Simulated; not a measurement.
**CH10B2Si2: one molecule under many settings**

Aim: run CH10B2Si2 under a spread of inputs, and see what each costs and gives.

Method: the settings change from run to run; program: unnamed code, Gaussian basis.

**1. The geometry**

The geometry comes from an earlier relaxation with PBE0-D4 in a triple-zeta def2 set; it is a stationary point, not always the lowest conformer.

SMILES `B[Si](B)(C)[SiH3]`, 15 atoms, charge 0, spin multiplicity 1.

Atoms are counted from 1 here; the program's logs count them from 0.

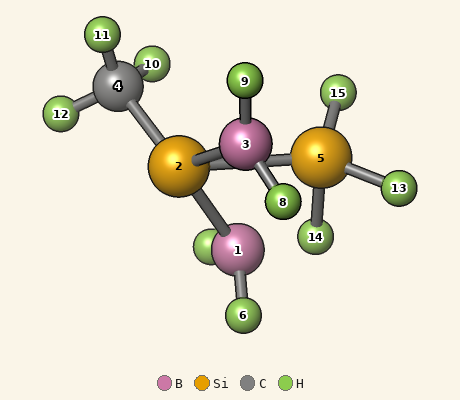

The structure; boron pink, silicon amber, carbon grey, hydrogen green; atoms are numbered from 1 in the order of the file.

**2. B2GP-PLYP/def2-TZVPP**

Options: atoms shaken by 0.15 Å.

in.yaml reads:

```yaml
crystal:
  periodic: [false, false, false]
  atoms:
    - {symbol: B, position_ang: [0.319396, 1.617968, -0.413608]}
    - {symbol: Si, position_ang: [0.848064, -0.364840, 0.402370]}
    - {symbol: B, position_ang: [-0.162810, -0.911764, 1.796757]}
    - {symbol: C, position_ang: [1.691898, -1.414037, -1.241622]}
    - {symbol: Si, position_ang: [-1.417127, 0.597914, 0.340788]}
    - {symbol: H, position_ang: [0.473524, 2.543650, 0.626537]}
    - {symbol: H, position_ang: [0.888409, 1.709011, -1.405773]}
    - {symbol: H, position_ang: [-0.802350, -0.051009, 2.658634]}
    - {symbol: H, position_ang: [-0.503693, -1.730996, 2.146979]}
    - {symbol: H, position_ang: [0.892074, -1.689187, -1.806853]}
    - {symbol: H, position_ang: [1.362223, -2.217964, -0.801848]}
    - {symbol: H, position_ang: [2.625943, -1.381474, -1.120505]}
    - {symbol: H, position_ang: [-2.591129, 1.029002, 0.592983]}
    - {symbol: H, position_ang: [-0.873688, 1.808951, -0.510456]}
    - {symbol: H, position_ang: [-2.128574, -0.229625, -1.292586]}
basis:
  gaussian: {orbitals: def2-TZVPP}
hamiltonian: {xc: {name: B2GP-PLYP}}
output: {forces: true}
```

Command:

```
dft run in.yaml --threads 4 --pin off --events-out ev --progress --plain --max-ram 10444MiB
```

Output, cut to the lines that bear on the results:

```text
Functional definition: B2GP-PLYP
  name "B2GP-PLYP"
  cite "Karton, Tarnopolsky, Lamère, Schatz & Martin, J. Phys. Chem. A 112, 12868 (2008) doi:10.1021/jp801805p"
  cite "Becke, Phys. Rev. A 38, 3098 (1988) doi:10.1103/PhysRevA.38.3098"
  cite "Lee, Yang & Parr, Phys. Rev. B 37, 785 (1988) doi:10.1103/PhysRevB.37.785"
[...]
1794 factors; integrals over basis functions are off by at most 1.2e-3 eV
[...]
mean field -18279.97452077 eV, -671.7766730267 hartree, gradient 5.2e-6 eV, S^2 0.000000; 0 other end points of the search recorded, 0 dependent functions left out
13 core orbitals not correlated: weight in the atoms' cores, before any rotation towards them, 1.000 or more for the frozen orbitals, at most 0.000 for the correlated occupied ones
reference -18279.97467871 eV, -671.7766788307 hartree; 14, 14 occupied and 290, 290 virtual orbitals, 1794 factors
second order -22.18831823 eV of doubles, -0.00000000 eV of singles
[...]
Total energy: -18287.96247327 eV, -672.0702248666 hartree
Atom 0 at     0.319396     1.617968    -0.413608 Å, force     1.036770     0.863174     5.015032 eV/Å
Atom 1 at     0.848064    -0.364840     0.402370 Å, force     1.256149     1.721169    -3.898046 eV/Å
Atom 2 at    -0.162810    -0.911764     1.796757 Å, force     0.196000     9.986409    -0.691803 eV/Å
Atom 3 at     1.691898    -1.414037    -1.241622 Å, force    -6.705041     4.052076     3.314505 eV/Å
Atom 4 at    -1.417127     0.597914     0.340788 Å, force     4.843714    -5.632689    -4.808893 eV/Å
Atom 5 at     0.473524     2.543650     0.626537 Å, force     0.086904    -1.649972    -2.113755 eV/Å
Atom 6 at     0.888409     1.709011    -1.405773 Å, force     0.031831     0.177984    -0.963381 eV/Å
Atom 7 at    -0.802350    -0.051009     2.658634 Å, force     1.572783    -0.585926    -1.513980 eV/Å
Atom 8 at    -0.503693    -1.730996     2.146979 Å, force    -3.273352    -9.560251     3.331497 eV/Å
Atom 9 at     0.892074    -1.689187    -1.806853 Å, force    -1.286112     1.261291    -4.272288 eV/Å
Atom 10 at     1.362223    -2.217964    -0.801848 Å, force    -0.268075    -5.673053     3.947105 eV/Å
Atom 11 at     2.625943    -1.381474    -1.120505 Å, force     7.240155     0.505516    -0.842734 eV/Å
Atom 12 at    -2.591129     1.029002     0.592983 Å, force    -4.746420     2.511754     2.058013 eV/Å
Atom 13 at    -0.873688     1.808951    -0.510456 Å, force    -1.222080     0.911877    -1.007331 eV/Å
Atom 14 at    -2.128574    -0.229625    -1.292586 Å, force     1.236776     1.110640     2.446059 eV/Å
Dipole moment:     0.049486    -0.193714     0.090294 e Å
```

It took 15 s on 4 threads, shared host; peak memory 1.1 GiB.

Largest force 10.640 eV/Å, dipole 1.05 D.

**3. wB97/aug-cc-pVTZ**

Options: charge +1, multiplicity 2, atoms shaken by 0.08 Å, relativity set to none, the search for lower states set to light.

in.yaml reads:

```yaml
crystal:
  periodic: [false, false, false]
  atoms:
    - {symbol: B, position_ang: [0.091978, 1.587889, -0.335274]}
    - {symbol: Si, position_ang: [0.818063, -0.293845, 0.295685]}
    - {symbol: B, position_ang: [-0.429347, -0.547400, 1.734278]}
    - {symbol: C, position_ang: [1.413235, -1.441991, -1.084115]}
    - {symbol: Si, position_ang: [-1.269260, 0.410771, 0.122180]}
    - {symbol: H, position_ang: [0.469245, 2.503012, 0.464426]}
    - {symbol: H, position_ang: [0.642518, 1.757146, -1.365586]}
    - {symbol: H, position_ang: [-0.737620, 0.204112, 2.629749]}
    - {symbol: H, position_ang: [-0.599038, -1.791110, 2.083434]}
    - {symbol: H, position_ang: [0.775588, -1.317954, -1.820805]}
    - {symbol: H, position_ang: [1.358037, -2.268234, -0.729790]}
    - {symbol: H, position_ang: [2.357726, -1.090035, -1.467116]}
    - {symbol: H, position_ang: [-2.588548, 0.862427, 0.853032]}
    - {symbol: H, position_ang: [-1.012140, 1.877965, -0.607984]}
    - {symbol: H, position_ang: [-1.970168, -0.104399, -1.055594]}
basis:
  gaussian: {orbitals: aug-cc-pVTZ}
total_charge: 1
magnetization: {spin_polarized: true, initial_magnetization: 1}
hamiltonian: {xc: {name: wB97}, pseudopotentials: {relativity: none}}
scf: {lower_state_search: light}
output: {forces: true}
```

Launched as before.

Output, cut to the lines that bear on the results:

```text
Functional definition: wB97
  name "wB97"
  cite "Chai & Head-Gordon, J. Chem. Phys. 128, 084106 (2008) doi:10.1063/1.2834918"
  cite "Becke, J. Chem. Phys. 107, 8554 (1997) doi:10.1063/1.475007"
[...]
  # The coefficients of nought are those of the uniform gas.
[...]
      + integral(e_c_pw_opposite_spin*poly(b97_u_opposite, 1, cos1, cos2, cos3, cos4))
1975 factors; their error is unknown
1160 factors; integrals over basis functions are off by at most 2.3e-5 eV
[...]
mean field -18295.12532215 eV, -672.3334547075 hartree, gradient 4.1e-5 eV, S^2 0.761317; 2 other end points of the search recorded, 0 dependent functions left out
[...]
reference -18295.12530491 eV, -672.3334540742 hartree; 27, 26 occupied and 441, 442 virtual orbitals, 1975 factors
Total energy: -18295.12530491 eV, -672.3334540742 hartree
[...]
Atom 5 at     0.469245     2.503012     0.464426 Å, force    -0.363990    -1.470635    -0.327859 eV/Å
Atom 6 at     0.642518     1.757146    -1.365586 Å, force    -0.082356    -0.122160    -0.516359 eV/Å
Atom 7 at    -0.737620     0.204112     2.629749 Å, force     0.321868     0.129872    -0.652536 eV/Å
Atom 8 at    -0.599038    -1.791110     2.083434 Å, force     0.066616     1.891515    -0.633037 eV/Å
Atom 9 at     0.775588    -1.317954    -1.820805 Å, force    -3.590578     0.785031    -3.709389 eV/Å
Atom 10 at     1.358037    -2.268234    -0.729790 Å, force     0.066702   -10.654883     4.128832 eV/Å
Atom 11 at     2.357726    -1.090035    -1.467116 Å, force     0.620197    -0.296794     0.160802 eV/Å
Atom 12 at    -2.588548     0.862427     0.853032 Å, force     1.547464    -0.423480     0.131235 eV/Å
Atom 13 at    -1.012140     1.877965    -0.607984 Å, force    -1.405004     0.620491    -0.551739 eV/Å
Atom 14 at    -1.970168    -0.104399    -1.055594 Å, force     0.524367    -0.876168    -0.431679 eV/Å
Dipole moment:     0.235206    -0.243762    -0.091602 e Å
```

Run time: 60 s. Hardware: 4 threads, shared host; peak memory 4.8 GiB.

Largest force 11.427 eV/Å, ⟨S²⟩ 0.761.

**4. r2SCAN50/6-31G***

This run has D4 dispersion.

in.yaml reads:

```yaml
crystal:
  periodic: [false, false, false]
  atoms:
    - {symbol: B, position_ang: [0.311231, 1.623835, -0.333909]}
    - {symbol: Si, position_ang: [0.830815, -0.236571, 0.348843]}
    - {symbol: B, position_ang: [-0.316137, -0.727803, 1.795760]}
    - {symbol: C, position_ang: [1.401620, -1.418892, -0.989836]}
    - {symbol: Si, position_ang: [-1.417033, 0.394125, 0.111072]}
    - {symbol: H, position_ang: [0.529508, 2.457767, 0.500744]}
    - {symbol: H, position_ang: [0.711847, 1.794978, -1.451512]}
    - {symbol: H, position_ang: [-0.628214, 0.160702, 2.543961]}
    - {symbol: H, position_ang: [-0.604268, -1.852783, 2.085712]}
    - {symbol: H, position_ang: [0.769379, -1.338242, -1.877350]}
    - {symbol: H, position_ang: [1.398912, -2.450179, -0.633526]}
    - {symbol: H, position_ang: [2.419479, -1.157567, -1.293555]}
    - {symbol: H, position_ang: [-2.484709, 1.026103, 0.915758]}
    - {symbol: H, position_ang: [-0.957898, 1.863085, -0.562737]}
    - {symbol: H, position_ang: [-1.986533, -0.189358, -1.129927]}
basis:
  gaussian: {orbitals: "6-31G*"}
hamiltonian: {xc: {name: r2SCAN50}, dispersion: d4}
```

Same command.

Output, cut to the lines that bear on the results:

```text
Functional definition: r2SCAN50
  name "r2SCAN50"
  cite "Bursch, Neugebauer, Ehlert & Grimme, J. Chem. Phys. 156, 134105 (2022) doi:10.1063/5.0086040"
  cite "Furness, Kaplan, Ning, Perdew & Sun, J. Phys. Chem. Lett. 11, 8208 (2020) doi:10.1021/acs.jpclett.0c02405"
  cite "Furness, Kaplan, Ning, Perdew & Sun, J. Phys. Chem. Lett. 11, 9248 (2020) doi:10.1021/acs.jpclett.0c03077"
  parent r2scan
[...]
1071 factors; integrals over basis functions are off by at most 7.3e-4 eV
[...]
mean field -18301.63732202 eV, -672.5727662890 hartree, gradient 3.6e-5 eV, S^2 0.000000; 0 other end points of the search recorded, 0 dependent functions left out
reference -18301.63732818 eV, -672.5727665153 hartree; 27, 27 occupied and 76, 76 virtual orbitals, 1071 factors
Total energy: -18301.76327166 eV, -672.5773948528 hartree
```

Wall time 1.5 s (4 threads, shared host); peak memory 0.26 GiB.

**5. HSE06/def2-TZVP**

This run has charge -1, multiplicity 2, atoms shaken by 0.15 Å, a point charge of 2.00 e beside it, relativity set to scalar, high accuracy.

in.yaml reads:

```yaml
crystal:
  periodic: [false, false, false]
  atoms:
    - {symbol: B, position_ang: [0.195139, 1.582787, -0.237106]}
    - {symbol: Si, position_ang: [0.945969, -0.396264, 0.453821]}
    - {symbol: B, position_ang: [-0.373549, -0.610121, 2.042408]}
    - {symbol: C, position_ang: [1.385696, -1.464600, -1.038095]}
    - {symbol: Si, position_ang: [-1.409336, 0.346016, 0.170431]}
    - {symbol: H, position_ang: [0.976153, 2.742185, 0.798439]}
    - {symbol: H, position_ang: [0.505476, 1.723236, -1.599014]}
    - {symbol: H, position_ang: [-0.363387, 0.025421, 2.355781]}
    - {symbol: H, position_ang: [-0.644676, -1.600012, 2.331136]}
    - {symbol: H, position_ang: [0.462214, -1.219387, -1.517340]}
    - {symbol: H, position_ang: [1.467173, -2.502811, -0.807858]}
    - {symbol: H, position_ang: [2.523190, -1.267707, -1.397511]}
    - {symbol: H, position_ang: [-2.826137, 1.109273, 0.665803]}
    - {symbol: H, position_ang: [-1.029119, 2.030630, -0.411606]}
    - {symbol: H, position_ang: [-1.805895, -0.207204, -1.039298]}
basis:
  gaussian: {orbitals: def2-TZVP, point_charges: [{charge: 2.00, position_ang: [6.090, -0.696, -0.872]}]}
total_charge: -1
magnetization: {spin_polarized: true, initial_magnetization: 1}
hamiltonian: {xc: {name: HSE06}, pseudopotentials: {relativity: scalar}}
accuracy: high
output: {forces: true}
```

Same command.

Output:

```text
Functional definition: HSE06
  name "HSE06"
  cite "Heyd, Scuseria & Ernzerhof, J. Chem. Phys. 118, 8207 (2003) doi:10.1063/1.1564060"
  cite "Krukau, Vydrov, Izmaylov & Scuseria, J. Chem. Phys. 125, 224106 (2006) doi:10.1063/1.2404663"
  cite "Heyd & Scuseria, J. Chem. Phys. 120, 7274 (2004) doi:10.1063/1.1668634"
  cite "Ernzerhof & Perdew, J. Chem. Phys. 109, 3313 (1998) doi:10.1063/1.476928"
  cite "Perdew, Burke & Ernzerhof, Phys. Rev. Lett. 77, 3865 (1996) doi:10.1103/PhysRevLett.77.3865"
  parent pbe
  parameter a = 0.25
  parameter omega = 0.11/bohr
  # The whole range is PBE's own exchange, as in plane waves. The composition of these papers is wPBEh.
  exchange = pbe_x - a*pbe_x_sr(omega) + a*exact_x_sr(omega)
  correlation = pbe_c
4282 factors; integrals over basis functions are off by at most 5.2e-9 eV
137 factors; integrals over basis functions are off by at most 2.5e-9 eV
mean field evaluation 1: about -18310.8936 eV, gradient 4.5e1 eV
mean field evaluation 2: about -18292.1655 eV, gradient 6.2e1 eV
mean field evaluation 4: about -18321.1591 eV, gradient 1.4e1 eV
mean field evaluation 8: about -18322.6515 eV, gradient 4.6e-1 eV
mean field evaluation 16: about -18322.7148 eV, gradient 8.0e-3 eV
mean field evaluation 32: about -18322.7148 eV, gradient 2.4e-6 eV
mean field -18322.71484643 eV, -673.3473510241 hartree, gradient 5.3e-8 eV, S^2 0.755018; 3 other end points of the search recorded, 0 dependent functions left out
the calculation of the forces begins
reference -18322.71485146 eV, -673.3473512091 hartree; 28, 27 occupied and 199, 200 virtual orbitals, 4282 factors
Total energy: -18322.71485146 eV, -673.3473512091 hartree
Relativity: scalar
Atom 0 at     0.195139     1.582787    -0.237106 Å, force     2.520996     2.068516    -1.432275 eV/Å
Atom 1 at     0.945969    -0.396264     0.453821 Å, force     0.785395     1.765572     1.811109 eV/Å
Atom 2 at    -0.373549    -0.610121     2.042408 Å, force     0.800616   -38.836995   -24.890626 eV/Å
Atom 3 at     1.385696    -1.464600    -1.038095 Å, force     2.561435     0.470244     0.150555 eV/Å
Atom 4 at    -1.409336     0.346016     0.170431 Å, force    -1.248135     1.339776     3.688090 eV/Å
Atom 5 at     0.976153     2.742185     0.798439 Å, force    -1.792720    -2.382401    -2.089426 eV/Å
Atom 6 at     0.505476     1.723236    -1.599014 Å, force    -0.260307    -0.147215     2.627991 eV/Å
Atom 7 at    -0.363387     0.025421     2.355781 Å, force     0.478559    42.394219    21.567622 eV/Å
Atom 8 at    -0.644676    -1.600012     2.331136 Å, force    -1.120759    -3.522801     1.513885 eV/Å
Atom 9 at     0.462214    -1.219387    -1.517340 Å, force    -0.088365    -0.239668    -2.049185 eV/Å
Atom 10 at     1.467173    -2.502811    -0.807858 Å, force    -0.484281    -0.999516     0.362720 eV/Å
Atom 11 at     2.523190    -1.267707    -1.397511 Å, force    -2.488519     0.330775     0.563147 eV/Å
Atom 12 at    -2.826137     1.109273     0.665803 Å, force     1.736156    -0.950124    -0.478387 eV/Å
Atom 13 at    -1.029119     2.030630    -0.411606 Å, force     0.733135    -0.489823     0.505726 eV/Å
Atom 14 at    -1.805895    -0.207204    -1.039298 Å, force    -0.381860    -0.918660    -2.028885 eV/Å
Dipole moment:    -1.993876    -0.223710     0.071539 e Å
```

Run time: 24 s. Hardware: 4 threads, shared host; peak memory 2 GiB.

Largest force 47.567 eV/Å, ⟨S²⟩ 0.755.

**6. wB97/cc-pVTZ-DK**

Options: charge -1, multiplicity 2, a point charge of 1.00 e beside it.

in.yaml reads:

```yaml
crystal:
  periodic: [false, false, false]
  atoms:
    - {symbol: B, position_ang: [0.311231, 1.623835, -0.333909]}
    - {symbol: Si, position_ang: [0.830815, -0.236571, 0.348843]}
    - {symbol: B, position_ang: [-0.316137, -0.727803, 1.795760]}
    - {symbol: C, position_ang: [1.401620, -1.418892, -0.989836]}
    - {symbol: Si, position_ang: [-1.417033, 0.394125, 0.111072]}
    - {symbol: H, position_ang: [0.529508, 2.457767, 0.500744]}
    - {symbol: H, position_ang: [0.711847, 1.794978, -1.451512]}
    - {symbol: H, position_ang: [-0.628214, 0.160702, 2.543961]}
    - {symbol: H, position_ang: [-0.604268, -1.852783, 2.085712]}
    - {symbol: H, position_ang: [0.769379, -1.338242, -1.877350]}
    - {symbol: H, position_ang: [1.398912, -2.450179, -0.633526]}
    - {symbol: H, position_ang: [2.419479, -1.157567, -1.293555]}
    - {symbol: H, position_ang: [-2.484709, 1.026103, 0.915758]}
    - {symbol: H, position_ang: [-0.957898, 1.863085, -0.562737]}
    - {symbol: H, position_ang: [-1.986533, -0.189358, -1.129927]}
basis:
  gaussian: {orbitals: cc-pVTZ-DK, point_charges: [{charge: 1.00, position_ang: [6.497, 0.531, -0.693]}]}
total_charge: -1
magnetization: {spin_polarized: true, initial_magnetization: 1}
hamiltonian: {xc: {name: wB97}}
output: {forces: true}
```

Same command.

Output, cut to the lines that bear on the results:

```text
Functional definition: wB97
  name "wB97"
  cite "Chai & Head-Gordon, J. Chem. Phys. 128, 084106 (2008) doi:10.1063/1.2834918"
  cite "Becke, J. Chem. Phys. 107, 8554 (1997) doi:10.1063/1.475007"
[...]
  # The coefficients of nought are those of the uniform gas.
[...]
      + integral(e_c_pw_opposite_spin*poly(b97_u_opposite, 1, cos1, cos2, cos3, cos4))
1729 factors; their error is unknown
620 factors; integrals over basis functions are off by at most 2.3e-5 eV
[...]
mean field -18343.24232796 eV, -674.1017220565 hartree, gradient 5.2e-5 eV, S^2 0.766279; 0 other end points of the search recorded, 0 dependent functions left out
[...]
reference -18343.24231527 eV, -674.1017215900 hartree; 28, 27 occupied and 270, 271 virtual orbitals, 1729 factors
Total energy: -18343.24231527 eV, -674.1017215900 hartree
Relativity: scalar
[...]
Atom 5 at     0.529508     2.457767     0.500744 Å, force     0.069051     0.135700     0.073440 eV/Å
Atom 6 at     0.711847     1.794978    -1.451512 Å, force     0.104045     0.075817    -0.186620 eV/Å
Atom 7 at    -0.628214     0.160702     2.543961 Å, force     0.225415     0.104674     0.250461 eV/Å
Atom 8 at    -0.604268    -1.852783     2.085712 Å, force    -0.060439    -0.188582     0.060588 eV/Å
Atom 9 at     0.769379    -1.338242    -1.877350 Å, force     0.022313    -0.254013    -0.139936 eV/Å
Atom 10 at     1.398912    -2.450179    -0.633526 Å, force    -0.019285    -0.066219    -0.053454 eV/Å
Atom 11 at     2.419479    -1.157567    -1.293555 Å, force    -0.012752    -0.054124    -0.017930 eV/Å
Atom 12 at    -2.484709     1.026103     0.915758 Å, force    -0.325860     0.542927    -0.219003 eV/Å
Atom 13 at    -0.957898     1.863085    -0.562737 Å, force    -0.011213     0.390282    -0.196604 eV/Å
Atom 14 at    -1.986533    -0.189358    -1.129927 Å, force    -0.004666     0.068711    -0.173922 eV/Å
Dipole moment:    -0.555089    -0.217697    -0.580009 e Å
```

It took 13 s on 4 threads, shared host; peak memory 1 GiB.

Largest force 2.819 eV/Å, ⟨S²⟩ 0.766.

**7. B97/aug-cc-pVDZ**

Options: atoms shaken by 0.15 Å, high accuracy.

in.yaml reads:

```yaml
crystal:
  periodic: [false, false, false]
  atoms:
    - {symbol: B, position_ang: [0.412031, 1.441427, -0.195513]}
    - {symbol: Si, position_ang: [0.956813, -0.348619, 0.364402]}
    - {symbol: B, position_ang: [-0.338301, -0.832223, 1.807708]}
    - {symbol: C, position_ang: [1.322887, -1.343501, -1.148094]}
    - {symbol: Si, position_ang: [-1.322623, 0.379694, -0.113957]}
    - {symbol: H, position_ang: [0.619468, 2.505823, 0.484447]}
    - {symbol: H, position_ang: [0.594087, 1.689513, -1.375219]}
    - {symbol: H, position_ang: [-0.680177, 0.271430, 2.389417]}
    - {symbol: H, position_ang: [-0.300469, -1.922461, 2.141135]}
    - {symbol: H, position_ang: [0.850026, -1.267686, -1.873125]}
    - {symbol: H, position_ang: [1.566391, -2.252535, -0.554003]}
    - {symbol: H, position_ang: [2.407378, -1.201715, -1.340286]}
    - {symbol: H, position_ang: [-2.632425, 1.027485, 0.800883]}
    - {symbol: H, position_ang: [-1.373483, 1.858759, -0.661418]}
    - {symbol: H, position_ang: [-2.113017, -0.240783, -1.089455]}
basis:
  gaussian: {orbitals: aug-cc-pVDZ}
hamiltonian: {xc: {name: B97}}
accuracy: high
```

Launched as before.

Output, cut to the lines that bear on the results:

```text
Functional definition: B97
  name "B97"
  cite "Becke, J. Chem. Phys. 107, 8554 (1997) doi:10.1063/1.475007"
[...]
      + integral(e_c_pw_opposite_spin*poly(b97_u_opposite, cos0, cos1, cos2))
4138 factors; integrals over basis functions are off by at most 3.9e-9 eV
[...]
mean field -18299.51020051 eV, -672.4945960153 hartree, gradient 9.7e-8 eV, S^2 0.000000; 0 other end points of the search recorded, 0 dependent functions left out
reference -18299.51020936 eV, -672.4945963406 hartree; 27, 27 occupied and 186, 186 virtual orbitals, 4138 factors
Total energy: -18299.51020936 eV, -672.4945963406 hartree
```

Run time: 19 s. Hardware: 4 threads, shared host; peak memory 1.9 GiB.

**8. PBE0/6-31G***

in.yaml reads:

```yaml
crystal:
  periodic: [false, false, false]
  atoms:
    - {symbol: B, position_ang: [0.311231, 1.623835, -0.333909]}
    - {symbol: Si, position_ang: [0.830815, -0.236571, 0.348843]}
    - {symbol: B, position_ang: [-0.316137, -0.727803, 1.795760]}
    - {symbol: C, position_ang: [1.401620, -1.418892, -0.989836]}
    - {symbol: Si, position_ang: [-1.417033, 0.394125, 0.111072]}
    - {symbol: H, position_ang: [0.529508, 2.457767, 0.500744]}
    - {symbol: H, position_ang: [0.711847, 1.794978, -1.451512]}
    - {symbol: H, position_ang: [-0.628214, 0.160702, 2.543961]}
    - {symbol: H, position_ang: [-0.604268, -1.852783, 2.085712]}
    - {symbol: H, position_ang: [0.769379, -1.338242, -1.877350]}
    - {symbol: H, position_ang: [1.398912, -2.450179, -0.633526]}
    - {symbol: H, position_ang: [2.419479, -1.157567, -1.293555]}
    - {symbol: H, position_ang: [-2.484709, 1.026103, 0.915758]}
    - {symbol: H, position_ang: [-0.957898, 1.863085, -0.562737]}
    - {symbol: H, position_ang: [-1.986533, -0.189358, -1.129927]}
basis:
  gaussian: {orbitals: "6-31G*"}
hamiltonian: {xc: {name: PBE0}}
```

The command is unchanged.

Output:

```text
Functional definition: PBE0
  name "PBE0"
  cite "Adamo & Barone, J. Chem. Phys. 110, 6158 (1999) doi:10.1063/1.478522"
  cite "Perdew, Burke & Ernzerhof, Phys. Rev. Lett. 77, 3865 (1996) doi:10.1103/PhysRevLett.77.3865"
  parent pbe
  parameter a = 0.25
  parameter kappa = 0.804
  parameter beta = 0.06672455060314922
  exchange = (1 - a)*pbe_x(kappa = kappa, mu = beta*pi^2/3) + a*exact_x
  correlation = pbe_c(beta = beta)
1071 factors; integrals over basis functions are off by at most 7.3e-4 eV
mean field evaluation 1: about -18289.8929 eV, gradient 4.4e1 eV
mean field evaluation 2: about -18290.1663 eV, gradient 4.2e1 eV
mean field evaluation 4: about -18295.0263 eV, gradient 1.5e0 eV
mean field evaluation 8: about -18295.3276 eV, gradient 1.8e-1 eV
mean field evaluation 16: about -18295.3277 eV, gradient 3.0e-5 eV
mean field -18295.32774103 eV, -672.3408934643 hartree, gradient 3.0e-5 eV, S^2 0.000000; 0 other end points of the search recorded, 0 dependent functions left out
reference -18295.32776919 eV, -672.3408944991 hartree; 27, 27 occupied and 76, 76 virtual orbitals, 1071 factors
Total energy: -18295.32776919 eV, -672.3408944991 hartree
```

Run time: 0.95 s. Hardware: 4 threads, shared host.

(Part 1 of 2 ends here.)
